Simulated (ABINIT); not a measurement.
## KIO3 (R3): RPA correlation energy against the basis

How does the RPA correlation energy of KIO3 (R3) approach its basis limit?

Calculated with ABINIT 10.8.3; PBEsol and many-body steps on it, plane waves.

## 1. The starting structure

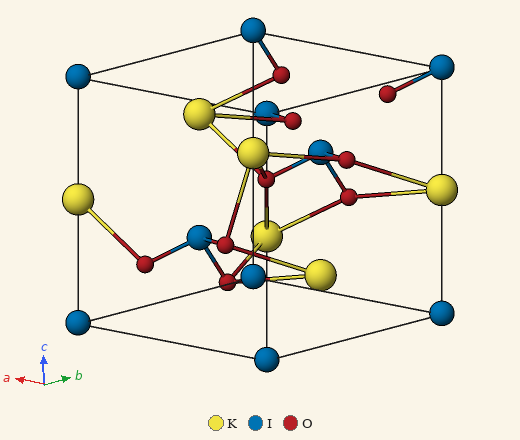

Start, viewed from a free direction; potassium yellow, iodine blue, oxygen red. This picture shows the conventional cell, with its axes. Bonds to atoms that aren't drawn are left out. Some periodic images of atoms are drawn too.

The cell and positions are those that the Materials Project relaxed with its own functionals (PBE, PBE+U or r2SCAN), kept fixed. Spin-orbit coupling is left out unless a step names it.

## 2. Empty states on the mesh, 2×2×2 mesh, 320 bands

This step: ABINIT 10.8.3; DFT, PBEsol, plane waves, norm-conserving pseudopotentials.

The sums over transitions need many empty states on a uniform mesh; this step solves for them.

Input file run.abi:

```
acell 3*1.0 Angstrom
rprim 
  3.155098949409 1.821597227778 2.678999402088
  -3.155098949409 1.821597227778 2.678999402088
  0.000000000000 -3.643194455506 2.678999402123
ntypat 3
znucl 19 53 8
natom 5
typat 1 2 3 3 3
xred 
  0.505789000000 0.505789000000 0.505789000000
  0.004742000000 0.004742000000 0.004742000000
  0.599984000000 0.035378000000 0.057337000000
  0.035378000000 0.057337000000 0.599984000000
  0.057337000000 0.599984000000 0.035378000000
pp_dirpath "pseudos"
pseudos "K.upf, I.upf, O.upf"
ecut 36
ngkpt 2 2 2
nshiftk 1
shiftk 0 0 0
kptopt 1
chksymbreak 0
iscf -2
irdden 1
istwfk *1
nband 320
nbdbuf 28
tolwfr 1e-09
nstep 60
prtvol 0
indata_prefix "in"
outdata_prefix "out"
tmpdata_prefix "tmp"
```

Run with:

```console
$ OMP_NUM_THREADS=1 mpirun -n 4 abinit run.abi > log
```

Numbers of over 12 decimals in the logs are rounded to 6 here.

Output:

```text
.Version 10.8.3 of ABINIT. v10.8.2 released Aug 2026.

 Symmetries : space group R3 (#146); Bravais hR (rhombohedral)
[... echo of the input left out ...]
== DATASET  1 ==================================================================
-   mpi_nproc: 4, omp_nthreads: 1 (-1 if OMP is not activated)

--- !DatasetInfo
iteration_state: {dtset: 1, }
dimensions: {natom: 5, nkpt: 4, mband: 320, nsppol: 1, nspinor: 1, nspden: 1, mpw: 6433, }
cutoff_energies: {ecut:  36.0, pawecutdg:  -1.0, }
electrons: {nelect:   3.40000000E+01, charge:   0.00000000E+00, occopt:   1.00000000E+00, tsmear:   1.00000000E-02, }

 Real(R)+Recip(G) space primitive vectors, cartesian coordinates (Bohr,Bohr^-1):
 R(1)=  5.9622729  3.4423199  5.0625752  G(1)=  0.0838606  0.0484170  0.0658426
 R(2)= -5.9622729  3.4423199  5.0625752  G(2)= -0.0838606  0.0484170  0.0658426
 R(3)=  0.0000000 -6.8846397  5.0625752  G(3)=  0.0000000 -0.0968339  0.0658426
 Unit cell volume ucvol=  6.2342729E+02 bohr^3
 Angles (23,13,12)=  8.84851769E+01  8.84851769E+01  8.84851769E+01 degrees

 getcut: wavevector=  0.0000  0.0000  0.0000  ngfft=  48  48  48
         ecut(hartree)=     36.000   => boxcut(ratio)=   2.08007

--- Pseudopotential description ------------------------------------------------
- K Generated using ONCVPSP code by D. R. Hamann
- 19.00000   9.00000  180301                  znucl, zion, pspdat
12 -116133 2 -1 2250                          pspcod,pspxc,lmax,lloc,mmax
     nproj     2     2     2
  pspatm : epsatm=    8.32504554
         --- l  ekb(1:nproj) -->
             0   10.921326    0.816676
             1    4.431000    0.560368
             2   -3.384038   -1.043186
 pspatm: atomic psp has been read  and splines computed

- I Generated using ONCVPSP code by D. R. Hamann
- 53.00000   7.00000  180301                  znucl, zion, pspdat
12 -116133 2 -1 1182                          pspcod,pspxc,lmax,lloc,mmax
     nproj     2     2     2
  pspatm : epsatm=   18.14238455
         --- l  ekb(1:nproj) -->
[...]
pspatm: atomic psp has been read  and splines computed

- O Generated using ONCVPSP code by D. R. Hamann
-  8.00000   6.00000  180301                  znucl, zion, pspdat
12 -116133 2 -1 936                           pspcod,pspxc,lmax,lloc,mmax
     nproj     2     2     1
  pspatm : epsatm=    6.22910120
         --- l  ekb(1:nproj) -->
[...]
2   -1.335834
 pspatm: atomic psp has been read  and splines computed

--------------------------------------------------------------------------------

================================================================================
 prteigrs : about to open file out_EIG
 Non-SCF case, kpt    1 (  0.00000  0.00000  0.00000), residuals and eigenvalues=
  1.66E-10  8.46E-11  5.97E-11  1.30E-10  1.45E-10  1.68E-10  1.93E-10  1.01E-10
  1.51E-10  1.50E-10  1.50E-10  1.49E-10  3.14E-10  2.50E-10  1.31E-10  3.67E-10
  1.60E-10  1.04E-10  1.58E-10  2.95E-10  2.10E-10  5.91E-11  1.71E-10  8.32E-11
[...]
-9.5836E-01 -6.6457E-01 -5.5324E-01 -5.5324E-01 -3.5395E-01 -3.5329E-01
 -3.5329E-01 -2.8117E-01 -1.5651E-01 -1.5651E-01 -1.4885E-01  1.2361E-02
  1.2361E-02  2.2161E-02  2.2519E-02  2.2519E-02  3.1971E-02  2.5146E-01
[...]
4.4640E+00  4.4641E+00  4.4683E+00  4.4743E+00  4.4805E+00  4.4805E+00
  4.5032E+00  4.5034E+00  4.5217E+00  4.5224E+00  4.5303E+00  4.5378E+00
  4.5419E+00  4.5458E+00
 prteigrs : prtvol=0 or 1, do not print more k-points.

--- !ResultsGS
iteration_state: {dtset: 1, }
comment   : Summary of ground state results
lattice_vectors:
- [  5.9622729,   3.4423199,   5.0625752, ]
- [ -5.9622729,   3.4423199,   5.0625752, ]
- [  0.0000000,  -6.8846397,   5.0625752, ]
lattice_lengths: [   8.54564,    8.54564,    8.54564, ]
lattice_angles: [ 88.485,  88.485,  88.485, ] # degrees, (23, 13, 12)
lattice_volume:   6.2342729E+02
convergence: {deltae:  0.000E+00, res2:  0.000E+00, residm:  9.994E-10, diffor:  0.000E+00, }
etotal    :  -9.23210202E+01
entropy   :   0.00000000E+00
fermie    :   7.03256829E-02
cartesian_stress_tensor: null
pressure_GPa: null
xred      :
- [  5.0579E-01,   5.0579E-01,   5.0579E-01,  K]
- [  4.7420E-03,   4.7420E-03,   4.7420E-03,  I]
- [  5.9998E-01,   3.5378E-02,   5.7337E-02,  O]
- [  3.5378E-02,   5.7337E-02,   5.9998E-01,  O]
- [  5.7337E-02,   5.9998E-01,   3.5378E-02,  O]
cartesian_forces: null
force_length_stats: {min: null, max: null, mean: null, }

 Integrated electronic density in atomic spheres:
 ------------------------------------------------
 Atom  Sphere_radius  Integrated_density
[...]
================================================================================

 ----iterations are completed or convergence reached----

 Mean square residual over all n,k,spin=   33.424E-11; max=  99.943E-11
 reduced coordinates (array xred) for    5 atoms
[...]
0.035378000000      0.057337000000      0.599984000000
       0.057337000000      0.599984000000      0.035378000000

 cartesian coordinates (angstrom) at end:
    1      0.000000     2.529e-11     4.065025
    2     -0.000000     2.4e-13     0.038111
    3      1.781388     0.948484     1.855740
    4     -0.069283    -2.016969     1.855740
    5     -1.712105     1.068485     1.855740
 length scales=  1.889726125908  1.889726125908  1.889726125908 bohr
              =  1.000000000000  1.000000000000  1.000000000000 angstroms
 prteigrs : about to open file out_EIG
 Eigenvalues (hartree) for nkpt=   4  k points:
 kpt#   1, nband=320, wtk=  0.12500, kpt=  0.0000  0.0000  0.0000 (reduced coord)
[...]
4.43191    4.43932    4.46402    4.46407    4.46829    4.47433    4.48051    4.48054
   4.50321    4.50341    4.52168    4.52244    4.53032    4.53781    4.54186    4.54578
 prteigrs : prtvol=0 or 1, do not print more k-points.

== END DATASET(S) ==============================================================
================================================================================

 -outvars: echo values of variables after computation  --------
            nband         320
             nkpt           4
          spgroup         146
 [... the other variables as echoed above ...]

 Calculation completed.
```

It took 4.1 min on 4 MPI ranks of Intel Xeon Platinum 8259CL at 2.50GHz (Skylake/Cascade Lake), shared host; peak memory 0.56 GiB.

Numbers from this step:

- gap: 2.457 eV
- k of the valence top: 0.5, 0.5, 0.5
- k of the conduction bottom: 0.5, 0.5, 0.5
- least direct gap: 2.457 eV
- k points computed: 4
- lowest point of the top converged band, above the valence top: 111.3237 eV

On this mesh the gap is 2.457 eV.

The density comes from a self-consistent run that is not shown.

## 3. RPA energy: 2×2×2 mesh, 62 bands, screening to 43.5 eV

The RPA dielectric matrix is built and inverted for each q.

This step: RPA screening on PBEsol, plane waves, norm-conserving pseudopotentials.

run.abi, as its differences from that of step 2:

```diff
@@ -23,10 +23,15 @@
 chksymbreak 0
-iscf -2
-irdden 1
 istwfk *1
-nband 320
-nbdbuf 28
-tolwfr 1e-09
-nstep 60
-prtvol 0
+occopt 1
+irdwfk 1
+optdriver 3
+nband 62
+ecuteps 1.6
+inclvkb 2
+awtr 1
+symchi 1
+gwcalctyp 1
+nfreqre 0
+nfreqim 8
+gwrpacorr 1
 indata_prefix "in"
```

Output:

```text
.Version 10.8.3 of ABINIT. v10.8.2 released Aug 2026.

 Symmetries : space group R3 (#146); Bravais hR (rhombohedral)
[... echo of the input left out ...]
== DATASET  1 ==================================================================
-   mpi_nproc: 4, omp_nthreads: 1 (-1 if OMP is not activated)

--- !DatasetInfo
iteration_state: {dtset: 1, }
dimensions: {natom: 5, nkpt: 4, mband: 62, nsppol: 1, nspinor: 1, nspden: 1, mpw: 6433, }
cutoff_energies: {ecut:  36.0, pawecutdg:  -1.0, }
electrons: {nelect:   3.40000000E+01, charge:   0.00000000E+00, occopt:   1.00000000E+00, tsmear:   1.00000000E-02, }

 SCREENING: Calculation of the susceptibility and dielectric matrices

 Based on a program developped by R.W. Godby, V. Olevano, G. Onida, and L. Reining.
 Incorporated in ABINIT by V. Olevano, G.-M. Rignanese, and M. Torrent.
.Using double precision arithmetic ; gwpc =  8

[... cell and pseudopotentials left out ...]
--------------------------------------------------------------------------------

 ==== K-mesh for the wavefunctions ====
 Number of points in the irreducible wedge :     4
[... list of points left out ...]
 Together with  3 symmetry operations and time-reversal symmetry
 yields     8 points in the full Brillouin Zone.

 ==== Q-mesh for the screening function ====
 Number of points in the irreducible wedge :     4
[... list of points left out ...]
 Together with  3 symmetry operations and time-reversal symmetry
 yields     8 points in the full Brillouin Zone.

 setmesh: FFT mesh size selected  =    27x   27x   27
          total number of points  =        19683

 vcoul_init : cutoff-mode = AUXILIARY_FUNCTION
 q-points for optical limit:   1
     1)      0.000010    0.000020    0.000030

- screening: taking advantage of time-reversal symmetry
- Maximum band index for partially occupied states nbvw = 17
- Remaining bands to be divided among processors   nbcw = 45
- Number of bands treated by each node ~11

 Number of electrons calculated from density =   34.0000; Expected =   34.0000
 average of density, n =  0.054537
 r_s =    1.6358
 omega_plasma =   22.5269 [eV]

 calculating chi0 at frequencies [eV] :
  1    0.000000E+00    0.000000E+00
  2    0.000000E+00    1.343289E+03
  3    0.000000E+00    2.404413E+02
[...]
8    0.000000E+00    3.079585E+00
  9    0.000000E+00    5.512287E-01

--------------------------------------------------------------------------------
  q-point number  1        q = ( 0.000000, 0.000000, 0.000000) [r.l.u.]
--------------------------------------------------------------------------------
[... chi0 elements left out ...]
  [... further frequencies ...]

 For q-point:  0.000010 0.000020 0.000030
  dielectric constant =   4.3574
  dielectric constant without local fields =   5.0559

  Average fulfillment of the sum rule on Im[epsilon] for q-point    1 :     45.37  [%]
[... wings left out ...]
  q-point number  2        q = ( 0.500000, 0.000000, 0.000000) [r.l.u.]
--------------------------------------------------------------------------------
[... chi0 elements left out ...]
  [... further frequencies ...]

  Average fulfillment of the sum rule on Im[epsilon] for q-point    2 :     54.93  [%]

 [... 2 further q-points ...]
```

It took 14 s on 4 MPI ranks; peak memory 0.61 GiB.

This step gave:

```
ε∞ with local fields, on this mesh, along the program's q direction : 4.357
the same without local fields                                       : 5.056
plasma frequency                                                    : 22.53 eV
plane waves in the screening matrix                                 : 63
RPA correlation energy                                              : -15.48 eV
```

Local fields lower ε∞ by 14 %. On a Γ-centred mesh this coarse the value itself is usually too large, while a short band sum pulls it down.

## 4. RPA energy: 2×2×2 mesh, 114 bands, screening to 70.7 eV

run.abi, as its differences from that of step 3:

```diff
@@ -27,4 +27,4 @@
 optdriver 3
-nband 62
-ecuteps 1.6
+nband 114
+ecuteps 2.6
 inclvkb 2
```

Output:

```text
.Version 10.8.3 of ABINIT. v10.8.2 released Aug 2026.

 Symmetries : space group R3 (#146); Bravais hR (rhombohedral)
[... echo of the input left out ...]
== DATASET  1 ==================================================================
-   mpi_nproc: 4, omp_nthreads: 1 (-1 if OMP is not activated)

--- !DatasetInfo
iteration_state: {dtset: 1, }
dimensions: {natom: 5, nkpt: 4, mband: 114, nsppol: 1, nspinor: 1, nspden: 1, mpw: 6433, }
cutoff_energies: {ecut:  36.0, pawecutdg:  -1.0, }
electrons: {nelect:   3.40000000E+01, charge:   0.00000000E+00, occopt:   1.00000000E+00, tsmear:   1.00000000E-02, }

 SCREENING: Calculation of the susceptibility and dielectric matrices

 Based on a program developped by R.W. Godby, V. Olevano, G. Onida, and L. Reining.
 Incorporated in ABINIT by V. Olevano, G.-M. Rignanese, and M. Torrent.
.Using double precision arithmetic ; gwpc =  8

[... cell and pseudopotentials left out ...]
--------------------------------------------------------------------------------

 ==== K-mesh for the wavefunctions ====
 Number of points in the irreducible wedge :     4
[...]
- Number of bands treated by each node ~24

 Number of electrons calculated from density =   34.0000; Expected =   34.0000
 average of density, n =  0.054537
 r_s =    1.6358
 omega_plasma =   22.5269 [eV]

 calculating chi0 at frequencies [eV] :
  1    0.000000E+00    0.000000E+00
  2    0.000000E+00    1.343289E+03
  3    0.000000E+00    2.404413E+02
[...]
8    0.000000E+00    3.079585E+00
  9    0.000000E+00    5.512287E-01

--------------------------------------------------------------------------------
  q-point number  1        q = ( 0.000000, 0.000000, 0.000000) [r.l.u.]
--------------------------------------------------------------------------------
[... chi0 elements left out ...]
  [... further frequencies ...]

 For q-point:  0.000010 0.000020 0.000030
  dielectric constant =   4.3421
  dielectric constant without local fields =   5.0846

  Average fulfillment of the sum rule on Im[epsilon] for q-point    1 :     63.33  [%]
[... wings left out ...]
  q-point number  2        q = ( 0.500000, 0.000000, 0.000000) [r.l.u.]
--------------------------------------------------------------------------------
[... chi0 elements left out ...]
  [... further frequencies ...]

  Average fulfillment of the sum rule on Im[epsilon] for q-point    2 :     69.60  [%]

 [... 2 further q-points ...]
```

Run time: 24 s. Hardware: 4 MPI ranks; peak memory 0.77 GiB.

Numbers from this step:

| Item | Value |
| --- | --- |
| ε∞ with local fields, on this mesh, along the program's q direction | 4.342 |
| the same without local fields | 5.085 |
| plasma frequency | 22.53 eV |
| plane waves in the screening matrix | 123 |
| RPA correlation energy | -25.02 eV |

[end of part 1 of 2]

[Paths, hosts, dates, memory and timing lines, banners, echoed tables and standing remarks are left out of the program output.]

[Logs are printed without paths, hosts, clocks, repeated set-up lines and the standing remarks that a program may print on its own settings, such as how far it seeks lower states.]

[Runs of the session that timed out or met a known fault of the program may be left out.]

[Hosts, paths, dates, database ids (printed as entryN), source tags and the programs' standing remarks are cut or masked in the printed files.]

[G0W0 gaps are taken among the corrected bands and points alone; a level outside them can change the order at an edge.]

[Where the unnamed code stands beside ABINIT at settings called matched, ABINIT's density can come from a denser mesh and the files from another edition; pairs whose starting gaps differed by over 0.03 eV were left out, so agreement reads better than it is.]
